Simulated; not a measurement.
Al$_{23}$HO$_{36}$ (cell charge −1, with a compensating background) (cell with a defect), 60 atoms, a = 8.33 Å, b = 8.55 Å, c = 8.55 Å, α = 115.07°, β = 99.34°, γ = 99.34°.

Spin-polarised.

These are results of an electronic-structure code, DFT PBE, scalar-relativistic, plane waves, PAW, not measurements.

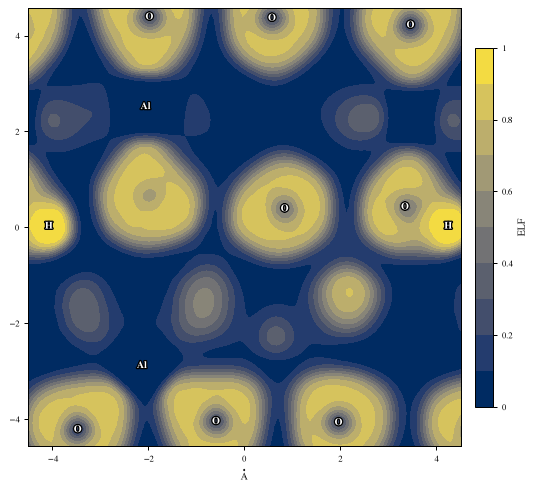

Al$_{23}$HO$_{36}$ (cell charge −1, with a compensating background) (cell with a defect). ELF on the (001) plane of the calculation cell.

Core electrons are frozen (PAW), and the valence fields are smoothed inside the atomic spheres.

> Interpret the plot.

- The plane passes through Al, O and H nuclei.
- Atoms just off the plane (Al, 0.4 Å away and O, 0.3 Å away) can leave unmarked features too.
- O–H (0.99 Å): the ELF climbs to about 1 towards the hydrogen, as it does in any bond to H (an ordinary covalent bond to hydrogen).
- Al–O (1.88 Å): the ELF peaks at about 0.85 in the valence shell of O, 0.7 Å from its nucleus, and is about 0.85 at the midpoint.
- Al–O (1.90 Å): the ELF peaks at about 0.85 in the valence shell of O, 0.7 Å from its nucleus, and is about 0.80 at the midpoint.
- Al–O (1.96 Å): the ELF peaks at about 0.85 in the valence shell of O, 0.7 Å from its nucleus, and is about 0.80 at the midpoint.
- Al–O (1.96 Å): the ELF peaks at about 0.85 in the valence shell of O, 0.7 Å from its nucleus, and is about 0.80 at the midpoint.
- The ELF also peaks beside O, away from the bonds: lone-pair regions.

Time and hardware: the PBE relaxation behind this (60 atoms in its input) took 5.1 min of wall time on 8 threads of Arm Neoverse V2, with a peak memory of 3.9 GiB. Launch command: `dft run input.yaml --threads 8 --pin off --max-ram 22528MiB --backend cpu --events-out ev --progress --plain --runs-dir out`. The host was shared, so the time is rough. The program was a development build.
